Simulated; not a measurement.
# Na interstitial in NaCl: how the atoms around it move

A Na interstitial in NaCl, a crystal with space group Fm3̄m: charge state −1, in a supercell of 55 atoms. The atoms were relaxed with PBEsol.

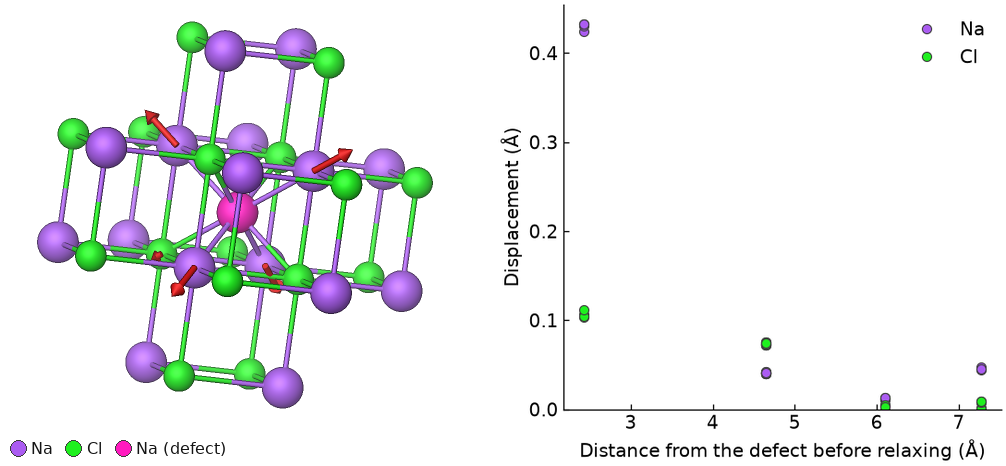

Left: the surroundings of the defect before relaxing, with arrows 3 times as long as the displacements. Right: how far each other atom moves.

The nearest neighbours of the Na atom are four Na and four Cl. Their distance from it grows from 2.43 to 2.69 Å on average. They don't all do so alike: afterwards they lie between 2.53 and 2.86 Å away. The largest displacement of another atom is 0.43 Å; beyond 5.9 Å, half the shortest distance between a defect and its periodic image, no atom moves by more than 0.05 Å.

Cost of the run (relaxation of atoms, PBEsol, Na28Cl27, 55 atoms, charge -1, k-mesh 1×1×1, cutoff 420 eV): 51 s of wall time on 4 threads of Arm Neoverse V2, shared host.
